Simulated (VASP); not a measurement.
# SnPHO3: interstitial B from one void to a neighbouring one

How hard is this move in SnPHO3: interstitial B from one void to a neighbouring one? Both ends are relaxed first, then a band of images between them. The start is a cell from a database of measured crystal structures.

Main program and level: VASP 6.6.1; PBE; plane waves and PAW (Sn, P, O, H), in the first sound run; inputs show where later runs differ.

## 1. The host crystal

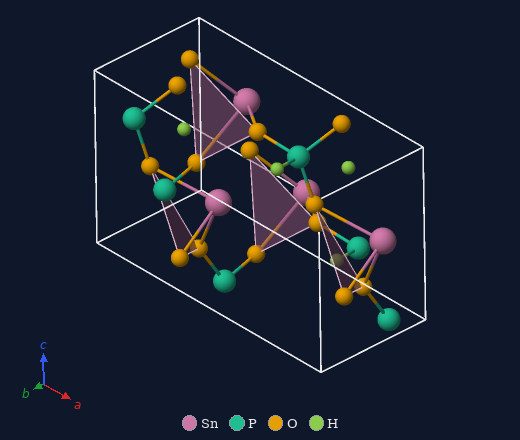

The starting structure, seen slightly off an axis (tin pink, phosphorus teal, oxygen orange, hydrogen green). This picture shows the conventional cell, with its axes. Bonds to atoms that aren't drawn are left out. Some periodic images of atoms are drawn too.

As a file:

```xyz
12
Lattice="3.6180 -6.4183 0.0487 3.6180 6.4183 0.0487 -2.4039 0.0000 4.1608" Properties=species:S:1:pos:R:3 pbc="T T T"
Sn    3.0659   -4.6060    2.5215
Sn    4.2678    4.6060    0.4412
P     2.6520    1.8009    1.6512
P     1.4500   -1.8009    3.7316
O     1.5120    2.5159    2.4241
O     2.7140   -2.5159    0.3437
O     3.8566    2.7330    1.4290
O     2.6547   -2.7330    3.5094
O     2.1481    1.0914    0.3759
O     0.9462   -1.0914    2.4563
H     3.1531    0.7781    2.4826
H     4.3551   -0.7781    0.4022
```

## 2. Relax the host again, on a new basis

The volume changed by more than 5 %, so the plane waves of the start no longer fit; a second relaxation removes that error.

INCAR

```
SYSTEM = SnPHO3
PREC = Normal
ENCUT = 520
EDIFF = 1E-05
NELM = 120
ISMEAR = 0
SIGMA = 0.1
LREAL = Auto
ALGO = Fast
GGA = PE
NBANDS = 40
LORBIT = 11
LWAVE = .FALSE.
LCHARG = .FALSE.
KPAR = 3
LASPH = .TRUE.
IBRION = 2
NSW = 30
ISIF = 3
EDIFFG = -0.03
POTIM = 0.4
```

POSCAR

```
SnPHO3
1.0
    3.6179593901     -6.4183021579      0.0487249512
    3.6179593901      6.4183021579      0.0487249512
   -2.4038792116      0.0000000000      4.1607604646
Sn P O H
2 2 6 2
Direct
    0.9790208120      0.2613899077      0.5915042516
    0.2613899077      0.9790208120      0.0915042516
    0.3541984577      0.6347870333      0.3852701134
    0.6347870333      0.3541984577      0.8852701134
    0.2034121404      0.5953939609      0.5732513361
    0.5953939609      0.2034121404      0.0732513361
    0.4291864860      0.8549933868      0.3284127063
    0.8549933868      0.4291864860      0.8284127063
    0.2393393598      0.4093808568      0.0827588136
    0.4093808568      0.2393393598      0.5827588136
    0.5684763114      0.6897012870      0.5819327791
    0.6897012870      0.5684763114      0.0819327791
```

KPOINTS

```
Automatic mesh
0
Gamma
3 3 4
0 0 0
```

Potentials, in the order of the species: Sn, P, O and H (PBE family, release 64).

Launch:

```bash
> mpirun -np 3 vasp_std
```

What it wrote:

```text
[banner, memory and clock lines left out]
running    3 mpi-ranks, on    1 nodes
 distrk:  each k-point on    1 cores,    3 groups
 distr:  one band on    1 cores,    1 groups

 POSCAR found type information on POSCAR SnP O H
 POSCAR found :  4 types and      12 ions
 LDA part: xc-table for (Slater+PW92), standard interpolation
 POSCAR, INCAR and KPOINTS ok, starting setup
 FFT: planning ... GRIDC
 FFT: planning ... GRID_SOFT
 FFT: planning ... GRID
 WAVECAR not read
 entering main loop
       N       E                     dE             d eps       ncg     rms          rms(c)
DAV:   1     0.352765542693E+03    0.35277E+03   -0.26441E+04  1120   0.123E+03
DAV:   2    -0.477950447101E+02   -0.40056E+03   -0.38680E+03  1400   0.271E+02
DAV:   3    -0.828139907883E+02   -0.35019E+02   -0.34721E+02  1344   0.870E+01
DAV:   4    -0.834277454955E+02   -0.61375E+00   -0.61217E+00  1464   0.118E+01
DAV:   5    -0.834376618287E+02   -0.99163E-02   -0.99108E-02  1360   0.148E+00    0.290E+01
RMM:   6    -0.734407501566E+02    0.99969E+01   -0.34753E+01  1120   0.251E+01    0.128E+01
RMM:   7    -0.734910010020E+02   -0.50251E-01   -0.34826E+00  1127   0.714E+00    0.611E+00
RMM:   8    -0.734002045641E+02    0.90796E-01   -0.53599E-01  1122   0.374E+00    0.887E-01
RMM:   9    -0.734117897812E+02   -0.11585E-01   -0.15198E-01  1208   0.143E+00    0.387E-01
RMM:  10    -0.734165938383E+02   -0.48041E-02   -0.34122E-02  1181   0.704E-01    0.227E-01
RMM:  11    -0.734168950680E+02   -0.30123E-03   -0.54349E-03  1178   0.326E-01    0.869E-02
RMM:  12    -0.734169384767E+02   -0.43409E-04   -0.15335E-03  1135   0.176E-01    0.323E-02
RMM:  13    -0.734170054585E+02   -0.66982E-04   -0.42172E-04  1209   0.872E-02    0.200E-02
RMM:  14    -0.734170090279E+02   -0.35694E-05   -0.82984E-05  1045   0.375E-02
   1 F= -.73417009E+02 E0= -.73417009E+02  d E =-.734170E+02
 curvature:   0.00 expect dE= 0.000E+00 dE for cont linesearch  0.000E+00
 trial: gam= 0.00000 g(F)=  0.247E-03 g(S)=  0.429E-03 ort = 0.000E+00 (trialstep = 0.100E+01)
 search vector abs. value=  0.675E-03
 bond charge predicted
       N       E                     dE             d eps       ncg     rms          rms(c)
DAV:   1    -0.734185083435E+02   -0.15029E-02   -0.47426E-02  1432   0.124E+00    0.269E-01
RMM:   2    -0.734173292235E+02    0.11791E-02   -0.37414E-03  1120   0.286E-01    0.771E-02
RMM:   3    -0.734173179071E+02    0.11316E-04   -0.50883E-04  1134   0.102E-01    0.286E-02
RMM:   4    -0.734173031277E+02    0.14779E-04   -0.77622E-05  1103   0.399E-02    0.101E-02
RMM:   5    -0.734173034276E+02   -0.29986E-06   -0.25093E-05   814   0.194E-02
   2 F= -.73417303E+02 E0= -.73417303E+02  d E =-.294400E-03
[... from here on, the cycles between the ionic steps are left out ...]
   3 F= -.73417303E+02 E0= -.73417303E+02  d E =-.293946E-03
   4 F= -.73417557E+02 E0= -.73417557E+02  d E =-.253605E-03
   5 F= -.73417618E+02 E0= -.73417618E+02  d E =-.314658E-03
   6 F= -.73417751E+02 E0= -.73417751E+02  d E =-.133124E-03
   7 F= -.73418006E+02 E0= -.73418006E+02  d E =-.388404E-03
   8 F= -.73417934E+02 E0= -.73417934E+02  d E =-.316309E-03
   9 F= -.73418067E+02 E0= -.73418067E+02  d E =-.449207E-03
  10 F= -.73418418E+02 E0= -.73418418E+02  d E =-.351399E-03
  11 F= -.73418496E+02 E0= -.73418496E+02  d E =-.429565E-03
  12 F= -.73418778E+02 E0= -.73418778E+02  d E =-.281950E-03
  13 F= -.73418869E+02 E0= -.73418869E+02  d E =-.372827E-03
 curvature:  -1.39 expect dE=-0.710E-03 dE for cont linesearch -0.143E-05
 trial: gam= 0.50824 g(F)=  0.467E-03 g(S)=  0.429E-04 ort =-0.542E-04 (trialstep = 0.505E+00)
 search vector abs. value=  0.120E-02
 bond charge predicted
       N       E                     dE             d eps       ncg     rms          rms(c)
DAV:   1    -0.734190998827E+02   -0.22506E-03   -0.26230E-02  1216   0.902E-01    0.766E-02
RMM:   2    -0.734190769550E+02    0.22928E-04   -0.65981E-04  1120   0.136E-01    0.246E-02
RMM:   3    -0.734190721109E+02    0.48441E-05   -0.69712E-05  1119   0.463E-02
  14 F= -.73419072E+02 E0= -.73419072E+02  d E =-.202880E-03
 trial-energy change:   -0.000203  1 .order   -0.000207   -0.000244   -0.000171
 step:   1.7021(harm=  1.7021)  dis= 0.00310  next Energy=   -73.419280 (dE=-0.411E-03)
 reached required accuracy - stopping structural energy minimisation
```

Wall time 2.7 min (3 MPI ranks of Intel Xeon Platinum 8259CL at 2.50GHz (Skylake/Cascade Lake), shared host); peak memory 0.83 GiB; 8.1 min of CPU time.

The logs omit lines about the potential files and the build; timing stands in the text.

OUTCAR, selected parts (step 2):

```text
ion  position               nearest neighbor table
   1  0.979  0.261  0.592-   8 2.16   5 2.18   9 2.21   3 3.31
   2  0.261  0.979  0.092-   7 2.16   6 2.18  10 2.21   4 3.31
   3  0.354  0.635  0.385-  11 1.41   7 1.54   9 1.54   5 1.55   1 3.31
   4  0.635  0.354  0.885-  12 1.41   8 1.54  10 1.54   6 1.55   2 3.31
   5  0.203  0.595  0.573-   3 1.55   1 2.18
   6  0.595  0.203  0.073-   4 1.55   2 2.18
   7  0.429  0.855  0.328-   3 1.54   2 2.16
   8  0.855  0.429  0.828-   4 1.54   1 2.16
   9  0.239  0.409  0.083-   3 1.54   1 2.21
  10  0.409  0.239  0.583-   4 1.54   2 2.21
  11  0.568  0.690  0.582-   3 1.41
  12  0.690  0.568  0.082-   4 1.41

  LATTYP: Found a base centered monoclinic cell.
 ALAT       =     7.2365749548
 B/A-ratio  =     1.7738508059
 C/A-ratio  =     0.6640246405
 COS(beta)  =    -0.4885540407

 Subroutine GETGRP returns: Found  2 space group operations
 (whereof  1 operations were pure point group operations)

The static configuration has the point symmetry C_1 .
 The point group associated with its full space group is C_1h.

 Found     14 irreducible k-points:

   k-points           NKPTS =     14   k-points in BZ     NKDIM =     14   number of bands    NBANDS=     40

   dimension x,y,z NGX =    42 NGY =   42 NGZ =   28
   dimension x,y,z NGXF=    84 NGYF=   84 NGZF=   56

   ENCUT  =  520.0 eV  38.22 Ry    6.18 a.u.  13.70 13.70  8.93*2*pi/ulx,y,z

   NELECT =      56.0000    total number of electrons

 k-points in reciprocal lattice and weights: Automatic mesh
   0.00000000  0.00000000  0.00000000       0.028
   0.33333333 -0.00000000 -0.00000000       0.111
   0.33333333  0.33333333 -0.00000000       0.056
  -0.33333333  0.33333333  0.00000000       0.056
  -0.00000000 -0.00000000  0.25000000       0.056
   0.33333333 -0.00000000  0.25000000       0.111
  -0.33333333 -0.00000000  0.25000000       0.111
   0.33333333  0.33333333  0.25000000       0.056
  -0.33333333  0.33333333  0.25000000       0.111
[...]
0.33333333  0.33333333  0.50000000       0.056
  -0.33333333  0.33333333  0.50000000       0.056

 average (electrostatic) potential at core
       1 -47.2345       2 -47.2345       3 -88.3779       4 -88.3779       5 -73.7595
       6 -73.7595       7 -73.7579       8 -73.7579       9 -73.6375      10 -73.6375
      11 -35.4107      12 -35.4107

 E-fermi :   1.3166

 k-point     1 :       0.0000    0.0000    0.0000
  band No.  band energies     occupation
    ...
     24      -1.0234      2.00000
     25      -0.7642      2.00000
     26      -0.6085      2.00000
     27       0.0756      2.00000
     28       0.7968      2.00000
     29       4.7769      0.00000
     30       5.6531      0.00000
     31       6.0405      0.00000
     32       6.1605      0.00000
     33       6.3455      0.00000
    ...

 k-point     2 :       0.3333   -0.0000   -0.0000
  band No.  band energies     occupation
    ...
     24      -0.9093      2.00000
     25      -0.8310      2.00000
     26      -0.6452      2.00000
     27       0.0988      2.00000
     28       0.6574      2.00000
     29       5.0141      0.00000
     30       5.5128      0.00000
     31       5.8380      0.00000
     32       6.2166      0.00000
     33       6.5770      0.00000
    ...

 k-point     3 :       0.3333    0.3333   -0.0000
  band No.  band energies     occupation
    ...
     24      -0.9000      2.00000
     25      -0.7449      2.00000
     26      -0.6974      2.00000
     27       0.1515      2.00000
     28       0.4543      2.00000
     29       5.3157      0.00000
     30       5.3313      0.00000
     31       5.6476      0.00000
     32       6.2234      0.00000
     33       6.7559      0.00000
    ...

  Total        0.0515221      0.1086380      0.0781212      0.0000000      0.0000000      0.0467373
  in kB        0.4205690      0.8867995      0.6376940      0.0000000      0.0000000      0.3815116
  external PRESSURE =       0.6483542 kB  Pullay stress =       0.0000000 kB

  energy-cutoff  :      520.00
  volume of cell :      196.28
      direct lattice vectors                 reciprocal lattice vectors
     3.629436920 -6.426487374  0.059265775     0.136479538 -0.077803000  0.078563499
     3.629436920  6.426487374  0.059265775     0.136479538  0.077803000  0.078563499
    -2.399463132  0.000000000  4.168317639    -0.003880974  0.000000000  0.237670886

 POSITION                                       TOTAL-FORCE (eV/Angst)
 -----------------------------------------------------------------------------------
      3.09457     -4.60925      2.54673        -0.011962     -0.022663     -0.003446
      4.29430      4.60925      0.46257        -0.011962      0.022663     -0.003446
      2.66400      1.80017      1.66172        -0.000510     -0.011152      0.022901
      1.46427     -1.80017      3.74588        -0.000510      0.011152      0.022901
      1.52806      2.51117      2.44509         0.020661      0.012117      0.003786
      2.72779     -2.51117      0.36093         0.020661     -0.012117      0.003786
      3.86664      2.73324      1.43506        -0.011423     -0.011856      0.005245
      2.66690     -2.73324      3.51922        -0.011423      0.011856      0.005245
      2.14893      1.09712      0.38749         0.002956      0.008445     -0.001712
      0.94920     -1.09712      2.47165         0.002956     -0.008445     -0.001712
      3.16815      0.77853      2.49307         0.000278     -0.005521     -0.026774
      4.36788     -0.77853      0.40892         0.000278      0.005521     -0.026774
 -----------------------------------------------------------------------------------
    total drift:                               -0.030278      0.000000      0.038021

  FREE ENERGIE OF THE ION-ELECTRON SYSTEM (eV)
  ---------------------------------------------------
  free  energy   TOTEN  =       -73.4190721109 eV

  energy  without entropy=      -73.4190721109  energy(sigma->0) =      -73.41907211

 reached required accuracy - stopping structural energy minimisation

 total charge
# of ion       s       p       d       tot
------------------------------------------
    1        1.585   0.980   0.216   2.780
    2        1.585   0.980   0.216   2.780
    3        0.932   1.502   0.000   2.434
    4        0.932   1.502   0.000   2.434
    5        1.571   3.552   0.000   5.124
    6        1.571   3.552   0.000   5.124
    7        1.568   3.575   0.000   5.144
    8        1.568   3.575   0.000   5.144
    9        1.571   3.558   0.000   5.130
   10        1.571   3.558   0.000   5.130
   11        0.602   0.023   0.000   0.625
   12        0.602   0.023   0.000   0.625
--------------------------------------------------
tot         15.659  26.382   0.432  42.472

[... 3 further parts left out ...]
```

CONTCAR:

```
SnPHO3
   1.00000000000000
     3.6294369198213610   -6.4264873735675305    0.0592657751916853
     3.6294369198213610    6.4264873735675305    0.0592657751916853
    -2.3994631320096502    0.0000000000000000    4.1683176390036651
  Sn              P               O               H
     2     2     6     2
Direct
     0.9810387656776259    0.2638116509184644    0.5932727553219591
     0.2638116509184644    0.9810387656776259    0.0932727553219591
     0.3540729780084320    0.6341905023409919    0.3846035627495443
     0.6341905023409919    0.3540729780084320    0.8846035627495443
     0.2052662944765869    0.5960197789350051    0.5751955183071009
     0.5960197789350051    0.2052662944765869    0.0751955183071010
     0.4278061374523443    0.8531147168855496    0.3260666926381984
     0.8531147168855496    0.4278061374523443    0.8260666926381984
     0.2383684096690616    0.4090872924038277    0.0837558073125993
     0.4090872924038277    0.2383684096690616    0.5837558073125991
     0.5676801547197520    0.6888233183123454    0.5802356637705974
     0.6888233183123454    0.5676801547197520    0.0802356637705977
```

The gap is read on the k-mesh alone, so it is an upper bound where the band edges lie off the mesh. The data set Sn keeps the semicore shell frozen, which is cheaper and a little less accurate. The run keeps the 2 symmetry operations of its start, so it cannot find a distortion of lower symmetry.

Relaxation path:

| step | energy less that of the first step (eV) | largest force (eV/Å) | pressure (GPa) | volume (Å³) |
| --- | --- | --- | --- | --- |
| 1 | 0.0000 | 0.0375 | 0.16 | 194.74 |
| 2 | -0.0003 | 0.0480 | -0.05 | 195.10 |
| 3 | -0.0003 | 0.0480 | -0.05 | 195.09 |
| 4 | -0.0005 | 0.0379 | -0.01 | 195.21 |
| 5 | -0.0006 | 0.0540 | 0.04 | 195.36 |
| 6 | -0.0007 | 0.0554 | 0.02 | 195.45 |
| 7 | -0.0010 | 0.0559 | 0.00 | 195.75 |
| 8 | -0.0009 | 0.1076 | -0.04 | 196.34 |
| 9 | -0.0011 | 0.0573 | -0.01 | 195.97 |
| 10 | -0.0014 | 0.0420 | -0.04 | 196.07 |
| 11 | -0.0015 | 0.0612 | -0.07 | 196.16 |
| 12 | -0.0018 | 0.0334 | -0.01 | 196.18 |
| 13 | -0.0019 | 0.0368 | 0.05 | 196.21 |
| 14 | -0.0021 | 0.0273 | 0.06 | 196.28 |

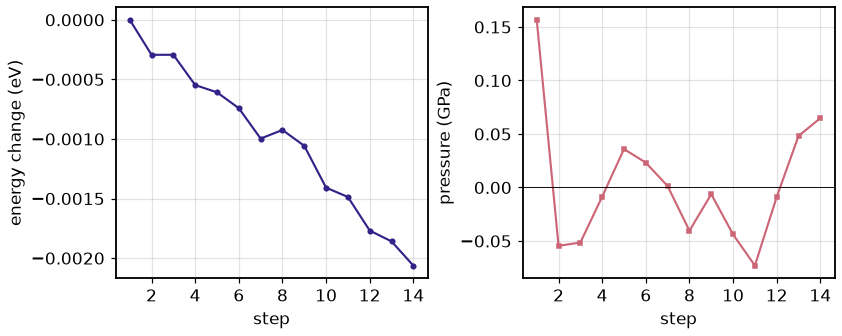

Energy and pressure along the relaxation.

| cell as run | before | after | change |
| --- | --- | --- | --- |
| a (Å) | 7.368 | 7.381 | +0.2 % |
| b (Å) | 7.368 | 7.381 | +0.2 % |
| c (Å) | 4.805 | 4.810 | +0.1 % |
| α (°) | 103.88 | 103.79 | -0.1 % |
| β (°) | 103.88 | 103.79 | -0.1 % |
| γ (°) | 121.18 | 121.08 | -0.1 % |
| volume (Å³/atom) | 16.23 | 16.36 | +0.8 % |

The atoms that moved most (Å, as changes of fractional coordinates times the final cell):

| atom | dx | dy | dz | length |
| --- | --- | --- | --- | --- |
| Sn2 | 0.012 | -0.003 | 0.008 | 0.014 |
| Sn1 | 0.012 | 0.003 | 0.008 | 0.014 |
| O6 | 0.004 | 0.008 | 0.008 | 0.012 |
| O5 | 0.004 | -0.008 | 0.008 | 0.012 |
| O7 | -0.006 | -0.003 | -0.010 | 0.012 |
| O8 | -0.006 | 0.003 | -0.010 | 0.012 |
| O9 | -0.007 | 0.004 | 0.004 | 0.009 |
| O10 | -0.007 | -0.004 | 0.004 | 0.009 |

Final coordinates:

```xyz
12
Lattice="3.6294 -6.4265 0.0593 3.6294 6.4265 0.0593 -2.3995 0.0000 4.1683" Properties=species:S:1:pos:R:3 pbc="T T T"
Sn    3.0946   -4.6093    2.5467
Sn    4.2943    4.6093    0.4626
P     2.6640    1.8002    1.6617
P     1.4643   -1.8002    3.7459
O     1.5281    2.5112    2.4451
O     2.7278   -2.5112    0.3609
O     3.8666    2.7332    1.4351
O     2.6669   -2.7332    3.5192
O     2.1489    1.0971    0.3875
O     0.9492   -1.0971    2.4717
H     3.1681    0.7785    2.4931
H     4.3679   -0.7785    0.4089
```

A gap read on the k-mesh alone can miss the band edges.

This step gave:

* electronic cycles: 65
* electrons: 56
* free energy (TOTEN): -73.4191 eV
* Fermi energy: 1.317 eV
* metallic: no
* gap on the k-mesh: 3.883 eV
* least direct gap on the k-mesh: 3.980 eV

The run ended after 14 ionic steps, 0.002 eV below its first step, once forces and stress met EDIFFG = -0.03.

(Part 1 of 6 ends here.)

[Lines on the potential files, build, host, timing and source positions are cut from VASP's logs without a mark.]

[Logs are printed without paths, hosts, clocks, repeated set-up lines and the standing remarks that a program may print on its own settings, such as how far it seeks lower states.]

[Hosts, paths, dates, database ids (printed as entryN), source tags and the programs' standing remarks are cut or masked in the printed files.]

[Runs that stopped without an error message from VASP are left out.]
